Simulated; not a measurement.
# CH₃B₂Br: inputs that go wrong

3 inputs were typed for CH₃B₂Br. Each is run as it stands; the log then has to tell whether the result can be used.

Program: an electronic-structure code, Gaussian basis. Level of theory: the settings change from run to run. These are calculated values, not measurements.

## (1) The relaxed structure

An earlier PBE0-D4 in a triple-zeta def2 set relaxation fixed the geometry.

SMILES `BrB1BC1`, 7 atoms, charge 0, spin multiplicity 1.

Atoms are counted from 1 here; the program's logs count them from 0.

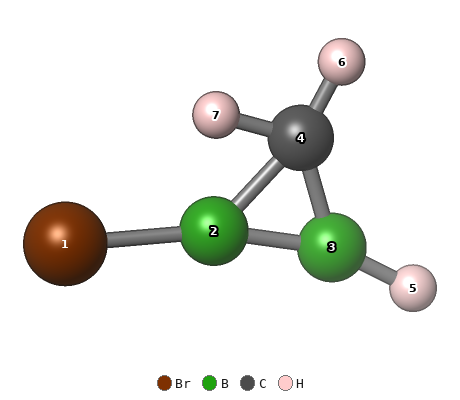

The structure; bromine brown, boron green, carbon dark grey, hydrogen pink; atoms are numbered from 1 in the order of the file.

## (2) Attempt 1

File in.yaml:

```yaml
crystal:
  periodic: [false, false, false]
  atoms:
    - {symbol: Br, position_ang: [-2.236066, -1.454478, -0.104233]}
    - {symbol: B, position_ang: [1.012834, -0.126801, 0.039827]}
    - {symbol: B, position_ang: [1.012834, -0.426801, -0.260173]}
    - {symbol: C, position_ang: [0.182801, 0.710335, 0.170734]}
    - {symbol: H, position_ang: [2.166801, -0.570005, -0.454719]}
    - {symbol: H, position_ang: [0.362714, 1.748833, 0.439001]}
    - {symbol: H, position_ang: [-0.939948, 0.635413, 0.298589]}
basis:
  gaussian: {orbitals: cc-pVDZ}
hamiltonian: {xc: {name: PBE0}}
output: {forces: true}
```

Run with:

```
$ dft run in.yaml --threads 2 --pin off --events-out ev --progress --plain --max-ram 4352MiB
```

Standard output (excerpt; [...] marks lines left out):

```text
Functional definition: PBE0
  name "PBE0"
  cite "Adamo & Barone, J. Chem. Phys. 110, 6158 (1999) doi:10.1063/1.478522"
  cite "Perdew, Burke & Ernzerhof, Phys. Rev. Lett. 77, 3865 (1996) doi:10.1103/PhysRevLett.77.3865"
  parent pbe
[...]
841 factors; integrals over basis functions are off by at most 1.0e-3 eV
[...]
a density is far from that of the atoms, so the factors are made again for it
902 factors; integrals over basis functions are off by at most 8.7e-4 eV
mean field -72306.99492967 eV, -2657.2330522240 hartree, gradient 2.4e-5 eV, S^2 0.000000; 0 other end points of the search recorded, 0 dependent functions left out
[...]
reference -72306.99495330 eV, -2657.2330530921 hartree; 27, 27 occupied and 57, 57 virtual orbitals, 902 factors
Total energy: -72306.99495330 eV, -2657.2330530921 hartree
Atom 0 at    -2.236066    -1.454478    -0.104233 Å, force     0.397173     0.290346    -0.072456 eV/Å
Atom 1 at     1.012834    -0.126801     0.039827 Å, force     0.195721   601.226693   622.217380 eV/Å
Atom 2 at     1.012834    -0.426801    -0.260173 Å, force    11.092255  -615.771887  -623.375149 eV/Å
Atom 3 at     0.182801     0.710335     0.170734 Å, force   -13.910248    15.884332     4.849738 eV/Å
Atom 4 at     2.166801    -0.570005    -0.454719 Å, force    -0.153529    -1.072288    -1.418566 eV/Å
Atom 5 at     0.362714     1.748833     0.439001 Å, force     0.742997     1.140511    -2.518718 eV/Å
Atom 6 at    -0.939948     0.635413     0.298589 Å, force     1.635632    -1.697708     0.317772 eV/Å
Dipole moment:     1.866120     0.924740    -0.015096 e Å
```

It took 5 s on 2 threads of Arm Neoverse V1, shared host.

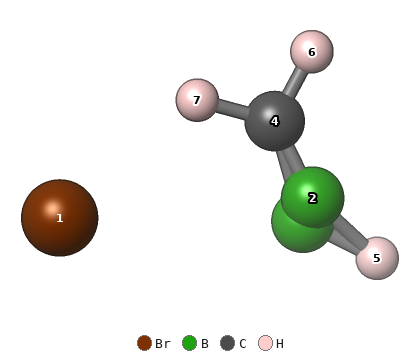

The geometry of this input.

What is wrong: The run converged, but a converged run isn't a right one. One atom was put on top of another. The shortest distance is 0.42 Å (B2–B3), against 1.09 Å in the relaxed molecule. Its energy is no property of the relaxed molecule. Fix: restore the atom's position.

## (3) Attempt 2

File in.yaml:

```yaml
crystal:
  periodic: [false, false, false]
  atoms:
    - {symbol: Br, position_ang: [-3.958992, -2.745879, -0.252111]}
    - {symbol: B, position_ang: [-0.823407, -1.336372, -0.314397]}
    - {symbol: B, position_ang: [1.717306, -0.649120, -0.628874]}
    - {symbol: C, position_ang: [0.321508, 1.087276, 0.340024]}
    - {symbol: H, position_ang: [4.376838, -1.235100, -0.943693]}
    - {symbol: H, position_ang: [0.792980, 3.300528, 0.805090]}
    - {symbol: H, position_ang: [-2.072568, 0.997003, 0.677289]}
basis:
  gaussian: {orbitals: x2c-TZVPPall, final_grid: {core_spheres: 20, valence_spheres: 16, degree: 47}}
hamiltonian: {xc: {name: HSE06}, dispersion: d3bjatm}
accuracy: high
output: {forces: true}
```

Launched as before.

Standard output (excerpt; [...] marks lines left out):

```text
Functional definition: HSE06
  name "HSE06"
  cite "Heyd, Scuseria & Ernzerhof, J. Chem. Phys. 118, 8207 (2003) doi:10.1063/1.1564060"
  cite "Krukau, Vydrov, Izmaylov & Scuseria, J. Chem. Phys. 125, 224106 (2006) doi:10.1063/1.2404663"
  cite "Heyd & Scuseria, J. Chem. Phys. 120, 7274 (2004) doi:10.1063/1.1668634"
  cite "Ernzerhof & Perdew, J. Chem. Phys. 109, 3313 (1998) doi:10.1063/1.476928"
  cite "Perdew, Burke & Ernzerhof, Phys. Rev. Lett. 77, 3865 (1996) doi:10.1103/PhysRevLett.77.3865"
  parent pbe
[...]
  # The whole range is PBE's own exchange, as in plane waves. The composition of these papers is wPBEh.
[...]
2846 factors; integrals over basis functions are off by at most 1.0e-7 eV
140 factors; integrals over basis functions are off by at most 1.7e-9 eV
[...]
mean field -73322.65919507 eV, -2694.5580255353 hartree, gradient 2.9e-8 eV, S^2 0.000000; 8 other end points of the search recorded, 0 dependent functions left out
[...]
reference -73322.65919966 eV, -2694.5580257039 hartree; 27, 27 occupied and 156, 156 virtual orbitals, 2846 factors
Total energy: -73322.78560349 eV, -2694.5626709590 hartree
Relativity: scalar
Atom 0 at    -3.958992    -2.745879    -0.252111 Å, force     1.167765     0.634606    -0.028188 eV/Å
Atom 1 at    -0.823407    -1.336372    -0.314397 Å, force    -0.377526     0.164934     0.373720 eV/Å
Atom 2 at     1.717306    -0.649120    -0.628874 Å, force    -0.469256     0.921887    -0.089335 eV/Å
Atom 3 at     0.321508     1.087276     0.340024 Å, force    -0.480270     0.366863     0.759528 eV/Å
Atom 4 at     4.376838    -1.235100    -0.943693 Å, force    -1.245901     0.246287     0.299006 eV/Å
Atom 5 at     0.792980     3.300528     0.805090 Å, force    -0.608562    -2.216362    -0.670882 eV/Å
Atom 6 at    -2.072568     0.997003     0.677289 Å, force     2.013750    -0.118215    -0.643849 eV/Å
Dipole moment:     1.106572     0.625102     0.000335 e Å
```

It took 39 s on 2 threads of Arm Neoverse V1, shared host; peak memory 0.76 GiB.

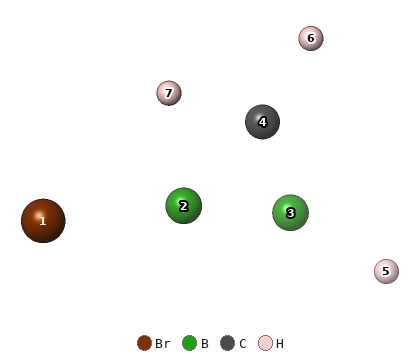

The geometry of this input.

Diagnosis: It ended without an error, which proves nothing about the input. The coordinates are in bohr but typed as ångström. The shortest distance is 2.31 Å (C4–H6), against 1.09 Å in the relaxed molecule. Its energy is no property of the relaxed molecule. Fix: take the coordinates from the file in ångström.

## (4) Attempt 3

File in.yaml:

```yaml
crystal:
  periodic: [false, false, false]
  atoms:
    - {symbol: Br, position_ang: [-2.296040, -1.235496, -0.026264]}
    - {symbol: B, position_ang: [-0.426521, -0.766933, -0.067185]}
    - {symbol: B, position_ang: [1.264484, -0.416809, -0.218000]}
    - {symbol: C, position_ang: [0.282060, 0.773601, 0.121132]}
    - {symbol: H, position_ang: [2.208554, -0.632093, -0.671654]}
    - {symbol: H, position_ang: [0.460318, 1.786384, 0.391042]}
    - {symbol: H, position_ang: [-0.991316, 0.694707, 0.436203]}
basis:
  gaussian: {orbitals: STO-3G}
hamiltonian: {xc: {name: B3LYP}}
relax: {f_tol: 0.0001, max_steps: 2}
```

The command is unchanged.

Standard output:

```text
Functional definition: B3LYP
  name "B3LYP"
  cite "Stephens, Devlin, Chabalowski & Frisch, J. Phys. Chem. 98, 11623 (1994) doi:10.1021/j100096a001"
  cite "Becke, Phys. Rev. A 38, 3098 (1988) doi:10.1103/PhysRevA.38.3098"
  cite "Lee, Yang & Parr, Phys. Rev. B 37, 785 (1988) doi:10.1103/PhysRevB.37.785"
  cite "Vosko, Wilk & Nusair, Can. J. Phys. 58, 1200 (1980) doi:10.1139/p80-159"
  parameter a0 = 0.2
  parameter ax = 0.72
  parameter ac = 0.81
  exchange = (1 - a0 - ax)*slater_x + ax*b88_x + a0*exact_x
  correlation = (1 - ac)*vwn_rpa_c + ac*lyp_c
449 factors; integrals over basis functions are off by at most 3.9e-5 eV
mean field evaluation 1: about -71684.2060 eV, gradient 1.5e1 eV
mean field evaluation 2: about -71682.9744 eV, gradient 2.5e1 eV
mean field evaluation 4: about -71685.0811 eV, gradient 2.1e0 eV
mean field evaluation 8: about -71685.0026 eV, gradient 2.4e-2 eV
mean field -71685.00258746 eV, -2634.3752552492 hartree, gradient 2.4e-5 eV, S^2 0.000000; 0 other end points of the search recorded, 0 dependent functions left out
the calculation of the forces begins
reference -71685.00275068 eV, -2634.3752612475 hartree; 27, 27 occupied and 9, 9 virtual orbitals, 449 factors
relax step   1: F+E_penalty+E_count = -71685.00258746 eV  Δ(F+E_penalty+E_count) = +0.000e0 eV  max|allowed force component| = 1.142e1 eV/Å  Δτ_max = 0.0000 Å  (23 SCF iters, accepted)
these checks for a lower state are left out or cut short: starts, cluster_reference, orbital_swaps, neighbouring_geometries, increment
449 factors; integrals over basis functions are off by at most 5.6e-5 eV
mean field evaluation 16: about -71686.7455 eV, gradient 2.2e-1 eV
mean field -71686.66392410 eV, -2634.4363082447 hartree, gradient 1.7e-5 eV, S^2 0.000000; 0 other end points of the search recorded, 0 dependent functions left out
the calculation of the forces begins
reference -71686.66408567 eV, -2634.4363141824 hartree; 27, 27 occupied and 9, 9 virtual orbitals, 449 factors
relax step   2: F+E_penalty+E_count = -71686.66392410 eV  Δ(F+E_penalty+E_count) = -1.661e0 eV  max|allowed force component| = 1.490e0 eV/Å  Δτ_max = 0.1977 Å  (25 SCF iters, accepted)
Error: geometry relaxation did not converge after 2 steps: max|allowed force component| = 1.49e0 eV/Å (threshold 1.0e-4). Raise `relax.max_steps` over both its present limit and 2, loosen `relax.f_tol`, or start from a geometry closer to equilibrium. Where this run's directory can be resumed (`checkpoint.write`), a resume goes on for up to `relax.max_steps` more
```

Wall time 1.6 s (2 threads of Arm Neoverse V1, shared host).

Diagnosis: It stopped unconverged. The relaxation is allowed too few steps for its threshold. The start was also shaken off the relaxed geometry, so there is far to go. To mend it, raise relax.max_steps.

## (5) How the tries ended

```csv
attempt,level,ended,cause,time
1,PBE0/cc-pVDZ,converged,one atom was put on top of another,5 s
2,HSE06/x2c-TZVPPall,converged,the coordinates are in bohr but typed as ångström,39 s
3,B3LYP/STO-3G,not converged,the relaxation is allowed too few steps for its threshold,1.6 s
```

**Reading.** 2 converged, 1 not converged. The dangerous case is the input that converges on a wrong geometry, charge, spin, basis or grid: often only a look at the input shows it.
